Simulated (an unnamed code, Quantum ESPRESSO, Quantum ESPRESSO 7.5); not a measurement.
**Fe(100), 5 layers: capacitance across a vacuum gap**

Wanted: the capacitance of Fe(100), 5 layers by the effective screening medium.

Program: Quantum ESPRESSO 7.5. Level of theory: plane-wave DFT, PBE, GBRV ultrasoft pseudopotentials (geometry by the unnamed code with PAW datasets; geometry under PBE). Results are calculated unless marked as measured.

Experimental background.

For Fe (clean (100) face), “Anisotropic work function of elemental crystals” (2019, arxiv:1902.07811) quotes earlier work: work function (clean (100) face) 4.75 eV.

**1. The starting structure**

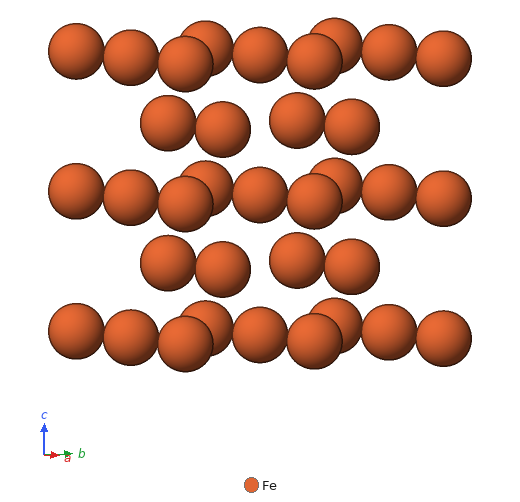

Start, viewed from the side, with the c axis up; iron orange. 2×2×1 cells are drawn. Some periodic images of atoms are drawn too.

The cell holds 5 atoms: 5 Fe. Its edges and angles: a = 2.870 Å, b = 2.870 Å, c = 20.740 Å, α = 90.0°, β = 90.0°, γ = 90.0°. It derives from Fe. Vacuum lies along c.

**2. Geometry from the unnamed code**

A relaxation in the unnamed code fixes the structure of this slab for the runs on it.

Input file input.yaml:

```yaml
crystal:
  lattice:
    - [2.87, 0.0, 0.0]
    - [0.0, 2.87, 0.0]
    - [0.0, 0.0, 20.74]
  atoms:
    - { symbol: Fe, position: [0.0, 0.0, 0.3616200579], spin: 2.5 }
    - { symbol: Fe, position: [0.5, 0.5, 0.4308100289], spin: 2.5 }
    - { symbol: Fe, position: [0.0, 0.0, 0.5], spin: 2.5 }
    - { symbol: Fe, position: [0.5, 0.5, 0.5691899711], spin: 2.5 }
    - { symbol: Fe, position: [0.0, 0.0, 0.6383799421], spin: 2.5 }
magnetization:
  spin_polarized: true
kpoints:
  mp_grid: { grid: [8, 8, 1] }
hamiltonian:
  xc: pbe
scf:
  occupations: { method: fermi_dirac, width: 0.1 }
  convergence: { dr2_threshold: 1.0e-08 }
efield:
  axis: 3
  dipole_correction: true
  ramp_position: 0.97
  ramp_width: 0.04
relax:
  f_tol: 0.01
  constraints: [{ sites: [0, 1, 2] }]
output:
  write_potential: true
  write_density: true
  volumetric_format: npy
```

The run is started by

```bash
> dft run input.yaml --threads 4 --pin off --max-ram 8192MiB --backend cpu --events-out ev --progress --plain --runs-dir out
```

Numbers of over 12 decimals in the logs are rounded to 6 here.

What it wrote:

```text
Engine: dft, x86_64-unknown-linux-gnu
Pseudopotentials: kind: paw
Pseudopotential: Fe, paw, valence charge 16, recommended cutoff 420 eV (normal), Fe.paw
Functional definition: PBE
  parameter kappa = 0.804
  parameter beta = 0.066725
  exchange = pbe_x(kappa = kappa, mu = beta*pi^2/3)
  correlation = pbe_c(beta = beta)
Crystal: 5 atoms, lattice volume = 170.833 Å³
Basis set: ecut = 420 eV, 3337 PW (Γ), exchange–correlation on 40×40×288 points (8 copies of the dense FFT grid, shifted against one another)
Bands: 56, of which v1, the nominal top of the filled ones, is band 40 counted from 1 (39 counted from 0)
Symmetry: 8 space group operations
k-points: 15 of 64
Non-local potential: Fe, projectors of the file, l = 0: 3, l = 1: 2, l = 2: 3, l = 3: 1
PAW form: soft (Blöchl's): semilocal exchange-correlation on the pseudo side does not see the compensation charge
PAW one-centre angular grid: Fe, 590 points (default); XC on 64 Gauss nodes
Initial density: superposition of atomic densities (neutral atoms: chi_scale 0, normalization atom)
Starting moments: Σ|m| = 12.5 μB on 5 of 5 sites
Initial wavefunctions: pseudopotential atomic-orbital guess
Functional: x = pbe(κ = 0.804, μ = 0.219515), c = pbe(β = 0.066725)
SCF iter   1: F=—  HF=-22399.011840 eV  |F-HF|=—  |Δ(HF+E_count)|=         —  Δρ=4.68e-2 (↑1.92e-2 ↓4.68e-2)  dr2=1.36e1  dr2_m=1.14e0  M=12.623 μB ∫|m|=12.760 μB  β_m=1.00  ethr=3.10e-3  p=0.000 e·Å  D=6.62e-7 V/Å  ΔV_dip=-0.00 eV  dr2_dipole=1.70e-8  V_vac-E_F(+/−)=7.33/7.33 eV  ⟨swp⟩=10.1  Hψ=8280  notcnv=0  defer=26
Mixer restart at iter 1: flushing history
efield: sawtooth ramp at fractional position 0.9700 (set: `efield.ramp_position`, or a place that a band, a saddle search or an elastic batch's reference lends), width 0.0400; the density the first Hamiltonian is built on has a dipole p = 0.000 e·Å; the dipole correction subtracts the counter field D = 6.62e-7 V/Å, which shifts the + side's vacuum level by -0.00 eV against the − side's; the planar-averaged density in the ramp window peaks in size at 2.8e-6 e/Å³
preconditioner: auto → LDOS  [metal: Δε(μ)=0.022 eV  Ē_g=6.367 eV  σ=0.100 eV  W_gap=0.06  n_scr=42 (ndim 8)  ℏωp=18.0 eV  f_vac=0.560  D(μ)=7.09/eV (n_scr^D=62)]
spin=Collinear: LDOS preconditioning applied to the charge; magnetization (m = ρ↑ − ρ↓) channel mixes plain (no charge-response kernel on spin).
SCF iter   2: F=—  HF=-22397.273188 eV  |F-HF|=—  |Δ(HF+E_count)|=    1.74e0  Δρ=1.39e-2 (↑1.39e-2 ↓1.19e-2)  dr2=2.52e0  dr2_m=1.25e-1  M=12.861 μB ∫|m|=13.242 μB  β_m=0.36  ethr=3.10e-3  p=0.000 e·Å  D=5.36e-5 V/Å  ΔV_dip=-0.00 eV  dr2_dipole=4.79e-6  V_vac-E_F(+/−)=5.72/5.72 eV  ⟨swp⟩=3.0  Hψ=3079  notcnv=0  defer=67
density mixer auto → msr1: a metal under ldos (density of states about μ 2.84 of a free-electron gas's, 42 screened modes)
SCF iter   3: F=—  HF=-22398.667745 eV  |F-HF|=—  |Δ(HF+E_count)|=    1.39e0  Δρ=7.27e-3 (↑7.27e-3 ↓4.70e-3)  dr2=2.09e-1  dr2_m=2.72e-2  M=12.907 μB ∫|m|=13.410 μB  β_m=0.46  ethr=3.10e-3  p=0.000 e·Å  D=1.38e-4 V/Å  ΔV_dip=-0.00 eV  dr2_dipole=1.05e-5  V_vac-E_F(+/−)=4.58/4.58 eV  ⟨swp⟩=2.7  Hψ=2432  notcnv=0  defer=71
SCF iter   4: F=—  HF=-22399.654055 eV  |F-HF|=—  |Δ(HF+E_count)|=         —  Δρ=8.11e-3 (↑8.11e-3 ↓6.39e-3)  dr2=4.35e-2  dr2_m=7.05e-2  M=13.309 μB ∫|m|=13.874 μB  β_m=0.46  ethr=2.62e-4  p=0.000 e·Å  D=1.53e-4 V/Å  ΔV_dip=-0.00 eV  dr2_dipole=6.22e-6  V_vac-E_F(+/−)=3.98/3.99 eV  ⟨swp⟩=3.1  Hψ=2936  notcnv=0  defer=73
SCF iter   5: F=—  HF=-22399.846480 eV  |F-HF|=—  |Δ(HF+E_count)|=   1.92e-1  Δρ=3.67e-3 (↑3.67e-3 ↓3.02e-3)  dr2=1.29e-2  dr2_m=1.52e-2  M=13.286 μB ∫|m|=13.875 μB  β_m=0.64  ethr=5.43e-5  p=0.000 e·Å  D=1.32e-4 V/Å  ΔV_dip=-0.00 eV  dr2_dipole=2.28e-6  V_vac-E_F(+/−)=3.80/3.81 eV  ⟨swp⟩=2.7  Hψ=3584  notcnv=0  defer=74
SCF iter   6: F=—  HF=-22399.879822 eV  |F-HF|=—  |Δ(HF+E_count)|=   3.33e-2  Δρ=2.23e-3 (↑2.23e-3 ↓1.60e-3)  dr2=5.71e-3  dr2_m=4.44e-3  M=13.341 μB ∫|m|=13.931 μB  β_m=0.73  ethr=1.61e-5  p=0.000 e·Å  D=4.60e-5 V/Å  ΔV_dip=-0.00 eV  dr2_dipole=9.43e-8  V_vac-E_F(+/−)=3.85/3.85 eV  ⟨swp⟩=2.5  Hψ=3342  notcnv=0  defer=74
SCF iter   7: F=—  HF=-22399.880328 eV  |F-HF|=—  |Δ(HF+E_count)|=   5.05e-4  Δρ=5.50e-4 (↑5.50e-4 ↓4.35e-4)  dr2=6.26e-4  dr2_m=1.72e-4  M=13.332 μB ∫|m|=13.927 μB  β_m=0.75  ethr=7.14e-6  p=0.000 e·Å  D=1.46e-5 V/Å  ΔV_dip=-0.00 eV  dr2_dipole=2.40e-8  V_vac-E_F(+/−)=3.84/3.84 eV  ⟨swp⟩=2.1  Hψ=2813  notcnv=0  defer=74
SCF iter   8: F=—  HF=-22399.880758 eV  |F-HF|=—  |Δ(HF+E_count)|=   4.31e-4  Δρ=2.68e-4 (↑2.68e-4 ↓2.49e-4)  dr2=2.33e-4  dr2_m=2.91e-5  M=13.335 μB ∫|m|=13.932 μB  β_m=0.70  ethr=7.82e-7  p=0.000 e·Å  D=9.76e-6 V/Å  ΔV_dip=-0.00 eV  dr2_dipole=2.13e-8  V_vac-E_F(+/−)=3.84/3.84 eV  ⟨swp⟩=3.4  Hψ=3671  notcnv=0  defer=76
SCF iter   9: F=—  HF=-22399.880778 eV  |F-HF|=—  |Δ(HF+E_count)|=   1.99e-5  Δρ=1.06e-4 (↑8.52e-5 ↓1.06e-4)  dr2=2.55e-5  dr2_m=9.43e-6  M=13.337 μB ∫|m|=13.935 μB  β_m=0.85  ethr=2.91e-7  p=0.000 e·Å  D=6.43e-6 V/Å  ΔV_dip=-0.00 eV  dr2_dipole=2.50e-9  V_vac-E_F(+/−)=3.84/3.84 eV  ⟨swp⟩=2.2  Hψ=2685  notcnv=0  defer=76
SCF iter  10: F=—  HF=-22399.880798 eV  |F-HF|=—  |Δ(HF+E_count)|=   1.98e-5  Δρ=6.55e-5 (↑6.55e-5 ↓2.71e-5)  dr2=1.02e-5  dr2_m=1.08e-6  M=13.339 μB ∫|m|=13.936 μB  β_m=0.76  ethr=3.19e-8  p=0.000 e·Å  D=1.42e-6 V/Å  ΔV_dip=-0.00 eV  dr2_dipole=1.88e-9  V_vac-E_F(+/−)=3.85/3.85 eV  ⟨swp⟩=2.2  Hψ=2869  notcnv=0  defer=77
SCF iter  11: F=—  HF=-22399.880797 eV  |F-HF|=—  |Δ(HF+E_count)|=   1.53e-6  Δρ=4.13e-5 (↑4.13e-5 ↓2.27e-5)  dr2=3.51e-6  dr2_m=5.89e-7  M=13.339 μB ∫|m|=13.936 μB  β_m=0.68  ethr=1.28e-8  p=0.000 e·Å  D=1.87e-6 V/Å  ΔV_dip=-0.00 eV  dr2_dipole=1.91e-10  V_vac-E_F(+/−)=3.85/3.85 eV  ⟨swp⟩=2.2  Hψ=2588  notcnv=0  defer=77
SCF iter  12: F=—  HF=-22399.880796 eV  |F-HF|=—  |Δ(HF+E_count)|=   4.28e-7  Δρ=5.73e-6 (↑4.47e-6 ↓5.73e-6)  dr2=7.19e-8  dr2_m=2.44e-8  M=13.339 μB ∫|m|=13.936 μB  β_m=0.83  ethr=4.39e-9  p=0.000 e·Å  D=9.97e-7 V/Å  ΔV_dip=-0.00 eV  dr2_dipole=6.56e-11  V_vac-E_F(+/−)=3.85/3.85 eV  ⟨swp⟩=2.6  Hψ=2629  notcnv=0  defer=77
SCF iter  13: F=—  HF=-22399.880796 eV  |F-HF|=—  |Δ(HF+E_count)|=   8.68e-8  Δρ=1.74e-6 (↑1.74e-6 ↓1.17e-6)  dr2=8.62e-9  dr2_m=1.87e-9  M=13.339 μB ∫|m|=13.936 μB  β_m=0.84  ethr=8.99e-11  p=0.000 e·Å  D=1.29e-6 V/Å  ΔV_dip=-0.00 eV  dr2_dipole=3.80e-11  V_vac-E_F(+/−)=3.85/3.85 eV  ⟨swp⟩=2.8  Hψ=2873  notcnv=0  defer=77
[...]
SCF 3 converged in 12 iterations: F = -22399.900207 eV  dr2 = 4.13e-10
relax step   3: F+E_penalty+E_count = -22399.90020725 eV  Δ(F+E_penalty+E_count) = -5.428e-3 eV  max|allowed force component| = 1.399e-2 eV/Å  Δτ_max = 0.0414 Å  (12 SCF iters, accepted)
SCF iter   1: F=—  HF=-22399.900229 eV  |F-HF|=—  |Δ(HF+E_count)|=         —  Δρ=1.41e-4 (↑1.34e-4 ↓1.41e-4)  dr2=1.89e-5  dr2_m=2.60e-5  M=13.261 μB ∫|m|=13.833 μB  β_m=1.00  ethr=2.87e-7  p=-0.001 e·Å  D=-1.05e-3 V/Å  ΔV_dip=0.02 eV  dr2_dipole=1.63e-6  V_vac-E_F(+/−)=3.87/3.85 eV  ⟨swp⟩=3.1  Hψ=3275  notcnv=0  defer=77
efield: sawtooth ramp at fractional position 0.9700 (set: `efield.ramp_position`, or a place that a band, a saddle search or an elastic batch's reference lends), width 0.0400; the density the first Hamiltonian is built on has a dipole p = -0.001 e·Å; the dipole correction subtracts the counter field D = -1.05e-3 V/Å, which shifts the + side's vacuum level by +0.02 eV against the − side's; the planar-averaged density in the ramp window peaks in size at 1.9e-5 e/Å³
preconditioner: auto → LDOS  [metal: Δε(μ)=0.011 eV  Ē_g=5.908 eV  σ=0.100 eV  W_gap=0.03  n_scr=10 (ndim 8)  ℏωp=18.0 eV  f_vac=0.579  D(μ)=5.50/eV (n_scr^D=42)]
spin=Collinear: LDOS preconditioning applied to the charge; magnetization (m = ρ↑ − ρ↓) channel mixes plain (no charge-response kernel on spin).
SCF iter   2: F=—  HF=-22399.900222 eV  |F-HF|=—  |Δ(HF+E_count)|=   6.53e-6  Δρ=2.93e-5 (↑2.85e-5 ↓2.93e-5)  dr2=8.11e-6  dr2_m=1.12e-7  M=13.261 μB ∫|m|=13.833 μB  β_m=0.32  ethr=2.36e-8  p=-0.001 e·Å  D=-1.07e-3 V/Å  ΔV_dip=0.02 eV  dr2_dipole=2.45e-6  V_vac-E_F(+/−)=3.87/3.85 eV  ⟨swp⟩=2.0  Hψ=2803  notcnv=0  defer=77
density mixer auto → msr1: a metal under ldos (density of states about μ 2.52 of a free-electron gas's, 42 screened modes)
SCF iter   3: F=—  HF=-22399.900223 eV  |F-HF|=—  |Δ(HF+E_count)|=   3.74e-7  Δρ=2.26e-5 (↑2.26e-5 ↓1.54e-5)  dr2=3.72e-6  dr2_m=1.26e-7  M=13.261 μB ∫|m|=13.833 μB  β_m=0.60  ethr=1.01e-8  p=-0.001 e·Å  D=-1.07e-3 V/Å  ΔV_dip=0.02 eV  dr2_dipole=1.05e-6  V_vac-E_F(+/−)=3.87/3.85 eV  ⟨swp⟩=1.2  Hψ=1685  notcnv=0  defer=77
SCF iter   4: F=—  HF=-22399.900224 eV  |F-HF|=—  |Δ(HF+E_count)|=   1.35e-6  Δρ=1.34e-5 (↑1.34e-5 ↓7.96e-6)  dr2=4.93e-7  dr2_m=1.35e-7  M=13.261 μB ∫|m|=13.833 μB  β_m=0.79  ethr=4.65e-9  p=-0.001 e·Å  D=-1.03e-3 V/Å  ΔV_dip=0.02 eV  dr2_dipole=1.12e-7  V_vac-E_F(+/−)=3.87/3.85 eV  ⟨swp⟩=2.0  Hψ=2225  notcnv=0  defer=77
SCF iter   5: F=—  HF=-22399.900225 eV  |F-HF|=—  |Δ(HF+E_count)|=   3.65e-7  Δρ=8.33e-6 (↑8.33e-6 ↓5.54e-6)  dr2=2.51e-7  dr2_m=2.64e-8  M=13.261 μB ∫|m|=13.833 μB  β_m=0.71  ethr=6.16e-10  p=-0.001 e·Å  D=-1.01e-3 V/Å  ΔV_dip=0.02 eV  dr2_dipole=3.87e-8  V_vac-E_F(+/−)=3.87/3.85 eV  ⟨swp⟩=2.1  Hψ=2886  notcnv=0  defer=77
SCF iter   6: F=—  HF=-22399.900225 eV  |F-HF|=—  |Δ(HF+E_count)|=   1.34e-8  Δρ=2.75e-6 (↑2.75e-6 ↓1.73e-6)  dr2=2.25e-8  dr2_m=3.42e-9  M=13.261 μB ∫|m|=13.833 μB  β_m=0.66  ethr=3.13e-10  p=-0.001 e·Å  D=-1.00e-3 V/Å  ΔV_dip=0.02 eV  dr2_dipole=2.02e-9  V_vac-E_F(+/−)=3.87/3.85 eV  ⟨swp⟩=2.5  Hψ=2837  notcnv=0  defer=77
SCF iter   7: F=—  HF=-22399.900225 eV  |F-HF|=—  |Δ(HF+E_count)|=   3.13e-9  Δρ=1.37e-6 (↑1.37e-6 ↓5.40e-7)  dr2=2.23e-9  dr2_m=1.08e-9  M=13.261 μB ∫|m|=13.833 μB  β_m=0.62  ethr=2.81e-11  p=-0.001 e·Å  D=-1.00e-3 V/Å  ΔV_dip=0.02 eV  dr2_dipole=9.13e-11  V_vac-E_F(+/−)=3.87/3.85 eV  ⟨swp⟩=2.6  Hψ=3029  notcnv=0  defer=77
SCF iter   8: F=-22399.900225 eV  HF=-22399.900225 eV  |F-HF|=3.62e-9  |Δ(HF+E_count)|=  4.80e-10  Δρ=8.60e-7 (↑6.35e-7 ↓8.60e-7)  dr2=3.80e-9  dr2_m=6.29e-11  M=13.261 μB ∫|m|=13.833 μB  ethr=2.79e-12  p=-0.001 e·Å  D=-1.00e-3 V/Å  ΔV_dip=0.02 eV  dr2_dipole=4.40e-12  V_vac-E_F(+/−)=3.87/3.85 eV  ⟨swp⟩=6.1  Hψ=9372  notcnv=0
SCF 4 converged in 8 iterations: F = -22399.900225 eV  dr2 = 3.80e-9
relax step   4: F+E_penalty+E_count = -22399.90022451 eV  Δ(F+E_penalty+E_count) = -1.726e-5 eV  max|allowed force component| = 5.406e-5 eV/Å  Δτ_max = 0.0021 Å  (8 SCF iters, accepted)
NSCF: frozen V_eff on 15 k-points
the band table was solved once a step of the walk had ended and its energy, with any forces and stress, was formed, with the checks that follow a solve (8582 applications of the Hamiltonian). They found nothing against the state; the energy, forces and stress were not computed again (output.eigenvalues in the input reference)
WARN: The output density's exchange-correlation potential varies sharply where the density is thin. Do not read a vacuum level from v_tot or v_xc, or from such a field of the output density. On a cell that repeats whose density bears no net charge and no dipole along the vacuum's axis use v_es (v_loc + v_h of the components); under efield.dipole_correction with no amplitude use v_es + v_field, which holds any externa [...]
SCF converged after 8 iterations
Magnetization: 13.2610 μB (46.6305 up, 33.3695 down)
Absolute magnetization: 13.8337 μB (∫|ρ↑−ρ↓|, with the PAW one-centre terms)
Spin contamination: 0.2293 ħ² per cell (⟨S²⟩ above its minimum at these occupations)
Per-site moments (μB) at R_I (Å): [(2.971564, 1.025266), (2.395068, 1.025266), (2.522906, 1.025266), (2.316423, 1.005420), (2.923244, 1.005420)]
Free energy (F): -22399.900225 eV
Harris-Foulkes:  -22399.900225 eV  (|F-HF|=3.62e-9)
Internal energy: -22399.718878 eV  (E = F + TS)
E sigma→0 (E₀):  -22399.809551 eV
Entropy (-TS):   -0.181347 eV (-36.269 meV/atom)
Fermi energy:    3.786171 eV
Dipole field:    D = -0.000999 V/Å  (p = -0.000943 e·Å, saw-weighted, corrected)
Work function:   Φ+ = 3.8701 eV   Φ− = 3.8494 eV
Levels:          The Fermi level and band energies are counted from a zero that moves with the ramp; work functions are not
--- Per-component energies (eV) ---
  E_band       = -2242.090228
  E_kinetic    = 1739.525174
  E_local      = -117044.120380  (includes V_loc(G=0)·N_el)
  E_nonlocal   = 1108.793246
  E_hartree    = 57106.377722
  E_xc         = -581.942257
  E_vxc        = -748.760721  (∫ρ·V_xc dr)
  E_paw        = -6841.350291  (= ΣΔE_a)
  E_vpaw       = -1510.302009  (= ΣTr[D̂ρ^β])
  E_aug_tail   = 0.004073  (compensation charges beyond the density's cutoff)
  E_efield     = 0.000000  (sawtooth field / dipole correction)
  E_vefield    = 0.015321  (∫n·V_field dr)
  E_ewald      = 42112.993835
  E_smearing   = -0.181347  (= −TS)
  E_closure    = 0.000000  (closes the sum)
  Σ components = -22399.900225   (vs F -22399.900225, Δ=0.00e0)
--- Forces (eV/Å), atoms counted from 1 ---
  atom   1  Fe     0.00000000     0.00000000     0.45101577
  atom   2  Fe     0.00000000     0.00000000    -0.36551681
  atom   3  Fe    -0.00000000     0.00000000    -0.08546863
  atom   4  Fe     0.00000000     0.00000000    -0.00005406
  atom   5  Fe    -0.00000000     0.00000000     0.00000871
  max |Σ_I F_I| component: 1.50e-5 eV/Å
--- Band table (eV; the first three rows and the last of 30) ---
  k-point 0 ↑: bands = [... 36 lower, 1.6642, 1.7659, 1.8794, 2.2232, 2.3568, 2.4301, 2.4301, 2.8276, ... 12 higher]
  k-point 1 ↑: bands = [... 36 lower, 1.8930, 1.9399, 1.9562, 2.1491, 2.3844, 2.4025, 2.7469, 2.7945, ... 12 higher]
  k-point 2 ↑: bands = [... 36 lower, 1.9878, 2.1087, 2.1629, 2.3767, 2.4024, 2.4939, 2.6334, 2.8431, ... 12 higher]
  k-point 14 ↓: bands = [... 36 lower, 5.1418, 5.4884, 5.5822, 5.6241, 5.6274, 5.7043, 5.7321, 5.7712, ... 12 higher]
--- Relaxed structure (4 steps of the walk, 4 accepted, 0 SCFs on fresh bases) ---
  F+E_penalty+E_count = -22399.90022451 eV   max|allowed force component| = 5.406e-5 eV/Å
  atoms:
    - { symbol: Fe, position: [0.0, 0.0, 0.3616200579] }
    - { symbol: Fe, position: [0.5, 0.5, 0.4308100289] }
    - { symbol: Fe, position: [0.0, 0.0, 0.500000] }
    - { symbol: Fe, position: [0.5, 0.5, 0.569345] }
    - { symbol: Fe, position: [0, 0.0, 0.634435] }
```

Wall time 53 s (4 threads of Intel Xeon Platinum 8259CL at 2.50GHz (Skylake/Cascade Lake), shared host); peak memory 0.7 GiB; 3.2 min of CPU time.

Relaxation path:

```tsv
step	energy less that of the first step (eV)	largest force component (eV/Å)
1	0.0000	0.4445
2	-0.0140	0.2414
3	-0.0194	0.0140
4	-0.0194	0.0001
```

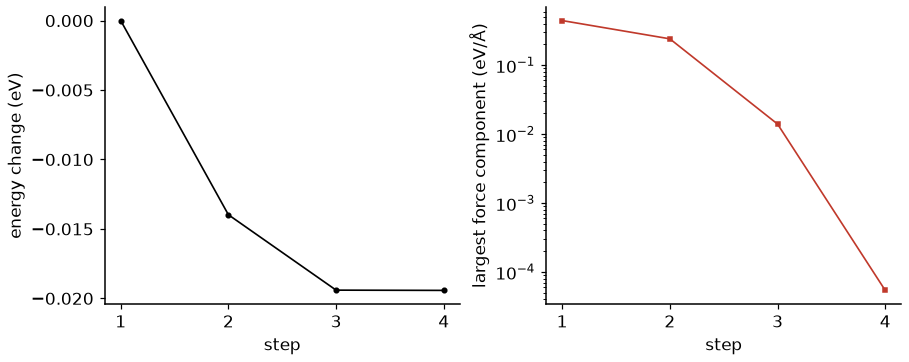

Energy and largest force along the relaxation.

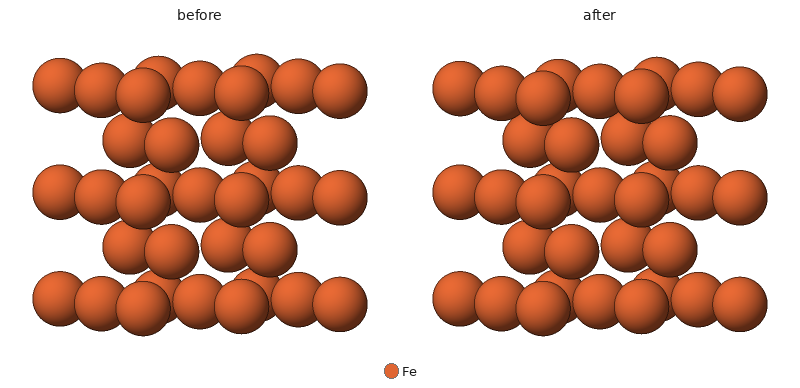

The structure before and after the relaxation, drawn at the same scale.

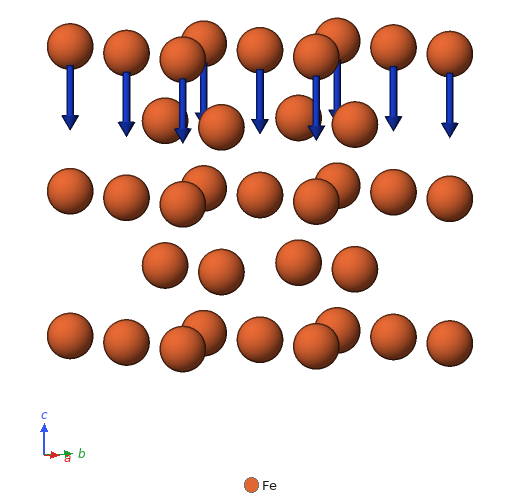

Displacements in the relaxation, exaggerated; the longest in the cell stands for 0.08 Å. 2×2×1 cells are drawn. Some periodic images of atoms are drawn too.

The atoms that moved most (Å):

```tsv
atom	dx	dy	dz	length
Fe5	0.000	0.000	-0.082	0.082
```

Final coordinates:

```xyz
5
Lattice="2.8700 0.0000 0.0000 0.0000 2.8700 0.0000 0.0000 0.0000 20.7400" Properties=species:S:1:pos:R:3
Fe    0.0000    0.0000    7.5000
Fe    1.4350    1.4350    8.9350
Fe    0.0000    0.0000   10.3700
Fe    1.4350    1.4350   11.8082
Fe    0.0000    0.0000   13.1582
```

The relaxation lowers the energy by 4 meV an atom. Held were the atoms numbered 1, 2 and 3; the forces quoted are those on the free ones.

This step gave:

```
free energy                     : -22399.9002 eV
energy at zero smearing         : -22399.8096 eV
smearing term TS                : 0.1813 eV
Fermi energy                    : 3.786 eV
magnetization                   : 13.26 μB
absolute magnetization          : 13.83 μB
site moments                    : 2.972, 2.395, 2.523, 2.316, 2.923 μB
symmetry operations             : 8
work function of the upper face : 3.870 eV
work function of the lower face : 3.849 eV
dipole along the normal         : -9.43e-4 e·Å
```

(Part 1 of 9 ends here.)

[Logs are printed without paths, hosts, clocks, repeated set-up lines and the standing remarks that a program may print on its own settings, such as how far it seeks lower states.]

[Hosts, paths, dates, database ids (printed as entryN), source tags and the programs' standing remarks are cut or masked in the printed files.]

[Maps of the electrostatic potential energy from the unnamed code leave out the sawtooth potential of an applied field or a dipole correction, so their vacuum need not be flat; planar profiles and work functions include it.]
